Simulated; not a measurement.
# CH₆BNS: reading failed and doubtful runs

Aim: try 3 inputs for CH₆BNS as typed, read how each ends, and find what has to change.

Program: an electronic-structure code, Gaussian basis. Level of theory: the settings change from run to run. These are calculated values, not measurements.

### 1 The relaxed structure

An earlier PBE0-D4 in a triple-zeta def2 set relaxation fixed the geometry.

10 atoms, charge 0, spin multiplicity 1.

Atoms are counted from 1 here; the program's logs count them from 0.

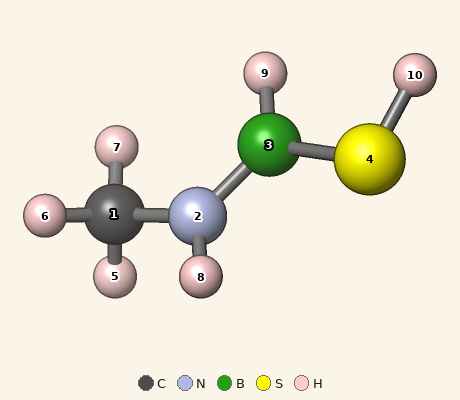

The structure; carbon dark grey, nitrogen light blue, boron green, sulfur yellow, hydrogen pink; atoms are numbered from 1 in the order of the file.

### 2 Input 1

Contents of in.yaml:

```yaml
crystal:
  periodic: [false, false, false]
  atoms:
    - {symbol: C, position_ang: [-1.419795, 0.603243, -0.178227]}
    - {symbol: N, position_ang: [-0.345961, -0.358312, -0.260453]}
    - {symbol: B, position_ang: [0.946050, -0.176293, 0.215673]}
    - {symbol: S, position_ang: [2.178222, -1.501657, 0.025410]}
    - {symbol: H, position_ang: [-1.782489, 0.888862, -1.170669]}
    - {symbol: H, position_ang: [-2.266936, 0.213798, 0.395113]}
    - {symbol: H, position_ang: [-1.056467, 1.501080, 0.321265]}
    - {symbol: H, position_ang: [-0.601167, -1.223679, -0.711127]}
    - {symbol: H, position_ang: [1.244805, 0.850191, 0.748873]}
    - {symbol: H, position_ang: [3.186738, -0.848432, 0.617042]}
basis:
  gaussian: {orbitals: def2-SVP, fitting: {mean_field: def2-universal-jkfit}}
total_charge: -1
magnetization: {spin_polarized: true, initial_magnetization: 1}
hamiltonian: {xc: {name: TPSS}}
accuracy: high
```

Launch:

```sh
dft run in.yaml --threads 2 --pin off --events-out ev --progress --plain --max-ram 4352MiB
```

The log of the run:

```text
Error: YAML parse error: error: line 18 column 19: hamiltonian.xc: no functional is named "TPSS"; the names, which are not case-sensitive, are SVWN5, SPW92, PBE, PBE0, PBEsol, revPBE, revPBE0, RPBE, rPW86-PBE, HSE06, wPBEh, LC-wPBE, HISS, HF, BLYP, B3LYP, B3LYP5, BHLYP, CAM-B3LYP, r2SCAN, r2SCANh, r2SCAN0, r2SCAN50, B97, wB97, wB97X, wB97X-V, B97M-V, wB97M-V, B2PLYP, B2GP-PLYP, PBE0-DH, PBE-QIDH
  --> <input>:18:19
   |
16 | total_charge: -1
17 | magnetization: {spin_polarized: true, initial_magnetization: 1}
18 | hamiltonian: {xc: {name: TPSS}}
   |                   ^ hamiltonian.xc: no functional is named "TPSS"; the names, which are not case-sensitive, are SVWN5, SPW92, PBE, PBE0, PBEsol, revPBE, revPBE0, RPBE, rPW86-PBE, HSE06, wPBEh, LC-wPBE, HISS, HF, BLYP, B3LYP, B3LYP5, BHLYP, CAM-B3LYP, r2SCAN, r2SCANh, r2SCAN0, r2SCAN50, B97, wB97, wB97X, wB97X-V, B97M-V, wB97M-V, B2PLYP, B2GP-PLYP, PBE0-DH, PBE-QIDH
19 | accuracy: high
   |
```

Wall time 0.05 s (2 threads of Arm Neoverse V1, shared host).

What is wrong: Refused before any calculation. The method's name isn't one that the program takes here. It also asks for charge -1 and multiplicity 2, another species or state than the molecule above. Fix: name a functional that the program knows, and set charge and spin to those of the species named.

### 3 Input 2

Contents of in.yaml:

```yaml
crystal:
  periodic: [false, false, false]
  atoms:
    - {symbol: C, position_ang: [-3.123549, 1.327134, -0.392100]}
    - {symbol: N, position_ang: [-0.761114, -0.788286, -0.572997]}
    - {symbol: B, position_ang: [2.081311, -0.387844, 0.474480]}
    - {symbol: S, position_ang: [4.792088, -3.303646, 0.055901]}
    - {symbol: H, position_ang: [-3.921475, 1.955497, -2.575472]}
    - {symbol: H, position_ang: [-4.987260, 0.470356, 0.869249]}
    - {symbol: H, position_ang: [-2.324227, 3.302376, 0.706783]}
    - {symbol: H, position_ang: [-1.322567, -2.692093, -1.564479]}
    - {symbol: H, position_ang: [2.738572, 1.870419, 1.647521]}
    - {symbol: H, position_ang: [7.010824, -1.866551, 1.357492]}
basis:
  gaussian: {orbitals: aug-cc-pVDZ}
total_charge: 1
magnetization: {spin_polarized: true, initial_magnetization: 1}
hamiltonian: {xc: {name: B97M-V}}
output: {forces: true}
```

Launched as before.

The log of the run:

```text
Functional definition: B97M-V
  name "B97M-V"
  cite "Mardirossian & Head-Gordon, J. Chem. Phys. 142, 074111 (2015) doi:10.1063/1.4907719"
  cite "Becke, J. Chem. Phys. 107, 8554 (1997) doi:10.1063/1.475007"
  cite "Vydrov & Van Voorhis, J. Chem. Phys. 133, 244103 (2010) doi:10.1063/1.3521275"
  # Of w^i u^j: cxij and so on, Table III.
  parameter cx00 = 1.000
  parameter cx01 = 1.308
  parameter cx02 = 1.901
  parameter cx10 = 0.416
  parameter cx11 = 3.070
  parameter css00 = 1.000
  parameter css02 = -1.855
  parameter css10 = -5.668
  parameter css32 = -20.497
  parameter css42 = -20.364
  parameter cos00 = 1.000
  parameter cos01 = 1.573
  parameter cos03 = -6.298
  parameter cos10 = 2.535
  parameter cos32 = -6.427
  parameter b = 6.0
  parameter c = 0.01
  gx(w, u) = cx00 + cx01*u + cx02*u^2 + (cx10 + cx11*u)*w
  gss(w, u) = css00 + css02*u^2 + css10*w + (css32*w^3 + css42*w^4)*u^2
  gos(w, u) = cos00 + cos01*u + cos03*u^3 + cos10*w + cos32*w^3*u^2
  exchange = spin_sum(e_x_unif_s*gx(b97_w, b97_u_x))
  correlation = spin_sum(e_c_pw_mod_same_spin*gss(b97_w, b97_u_same))
      + integral(e_c_pw_mod_opposite_spin*gos(b97_w_opposite, b97_u_opposite)) + vv10(b, c)
1391 factors; their error is unknown
mean field evaluation 1: about -14002.7442 eV, gradient 9.3e1 eV
mean field evaluation 2: about -13549.3211 eV, gradient 9.7e1 eV
mean field evaluation 4: about -13648.5076 eV, gradient 1.4e2 eV
mean field evaluation 8: about -14085.6581 eV, gradient 1.2e1 eV
mean field evaluation 16: about -14091.1636 eV, gradient 1.0e0 eV
mean field evaluation 32: about -14092.6530 eV, gradient 5.9e-4 eV
mean field evaluation 64: about -14091.7978 eV, gradient 2.6e0 eV
mean field evaluation 96: about -14088.5445 eV, gradient 1.2e1 eV
mean field evaluation 128: about -14083.7503 eV, gradient 2.1e1 eV
Error: SIGTERM received: run cancelled behind 148 evaluations of the mean field
```

Wall time 91 s (2 threads of Arm Neoverse V1, shared host).

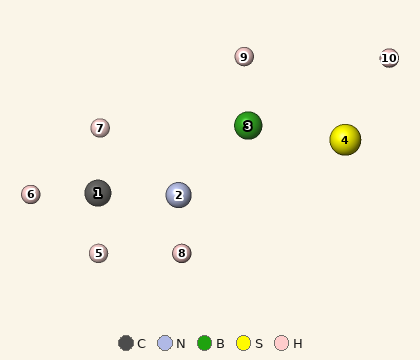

The geometry of this input.

What is wrong: The run hit its time limit. The geometry is stretched to more than twice its size. The shortest distance is 2.22 Å (N2–H8), against 1.01 Å in the relaxed molecule. It also asks for charge 1 and multiplicity 2, another species or state than the molecule above. Cure: use the relaxed coordinates, and set charge and spin to those of the species named.

### 4 Input 3

Contents of in.yaml:

```yaml
crystal:
  periodic: [false, false, false]
  atoms:
    - {symbol: C, position_ang: [-1.419795, 0.603243, -0.178227]}
    - {symbol: N, position_ang: [-0.345961, -0.358312, -0.260453]}
    - {symbol: B, position_ang: [0.946050, -0.176293, 0.215673]}
    - {symbol: S, position_ang: [2.178222, -1.501657, 0.025410]}
    - {symbol: H, position_ang: [-1.782489, 0.888862, -1.170669]}
    - {symbol: H, position_ang: [-2.266936, 0.213798, 0.395113]}
    - {symbol: H, position_ang: [-1.056467, 1.501080, 0.321265]}
    - {symbol: H, position_ang: [-0.601167, -1.223679, -0.711127]}
    - {symbol: H, position_ang: [1.244805, 0.850191, 0.748873]}
    - {symbol: H, position_ang: [3.186738, -0.848432, 0.617042]}
basis:
  gaussian: {orbitals: 6-31G, final_grid: {core_spheres: 1, valence_spheres: 1, degree: 5}}
hamiltonian: {xc: {name: r2SCAN}}
output: {forces: true}
```

The command is unchanged.

The log of the run, cut to the lines that bear on the results:

```text
Functional definition: r2SCAN
  name "r2SCAN"
  cite "Furness, Kaplan, Ning, Perdew & Sun, J. Phys. Chem. Lett. 11, 8208 (2020) doi:10.1021/acs.jpclett.0c02405"
  cite "Furness, Kaplan, Ning, Perdew & Sun, J. Phys. Chem. Lett. 11, 9248 (2020) doi:10.1021/acs.jpclett.0c03077"
  parent r2scan
[...]
717 factors; integrals over basis functions are off by at most 2.6e-4 eV
[...]
mean field -14100.93538798 eV, -518.1998175509 hartree, gradient 8.7e-5 eV, S^2 0.000000; 0 other end points of the search recorded, 0 dependent functions left out
[...]
reference -14100.93539130 eV, -518.1998176728 hartree; 20, 20 occupied and 32, 32 virtual orbitals, 717 factors
Total energy: -14100.93539130 eV, -518.1998176728 hartree
Atom 0 at    -1.419795     0.603243    -0.178227 Å, force     4.235319    -7.050191    -1.757987 eV/Å
Atom 1 at    -0.345961    -0.358312    -0.260453 Å, force     6.221750     4.770554     3.961465 eV/Å
Atom 2 at     0.946050    -0.176293     0.215673 Å, force   -10.231647    -8.095806    -6.633775 eV/Å
Atom 3 at     2.178222    -1.501657     0.025410 Å, force    -5.542952     4.515017     0.236183 eV/Å
Atom 4 at    -1.782489     0.888862    -1.170669 Å, force     1.454242    -0.838607     2.774344 eV/Å
Atom 5 at    -2.266936     0.213798     0.395113 Å, force     2.731166     0.960892    -1.401612 eV/Å
Atom 6 at    -1.056467     1.501080     0.321265 Å, force    -0.321083    -0.076295    -0.125734 eV/Å
Atom 7 at    -0.601167    -1.223679    -0.711127 Å, force     1.118336     5.073276     2.526354 eV/Å
Atom 8 at     1.244805     0.850191     0.748873 Å, force    -0.729822     0.148792    -0.162058 eV/Å
Atom 9 at     3.186738    -0.848432     0.617042 Å, force     1.064692     0.592369     0.582820 eV/Å
Dipole moment:    -0.313398     0.245669     0.008664 e Å
```

It took 0.95 s on 2 threads of Arm Neoverse V1, shared host.

**Diagnosis.** The run converged, but a converged run isn't a right one. The integration grid is far too coarse. Its energy carries the error of the grid. Fix: drop final_grid and take the default grid.

### 5 Summary

```tsv
input	level	ended	cause	time
1	TPSS/def2-SVP	refused	the method's name isn't one that the program takes here	0.05 s
2	B97M-V/aug-cc-pVDZ	timeout	the geometry is stretched to more than twice its size	91 s
3	r2SCAN/6-31G	converged	the integration grid is far too coarse	0.95 s
```

1 refused, 1 timeout, 1 converged. A refusal costs next to no computing time. The dangerous case is the input that converges on a wrong geometry, charge, spin, basis or grid: often only a look at the input shows it.
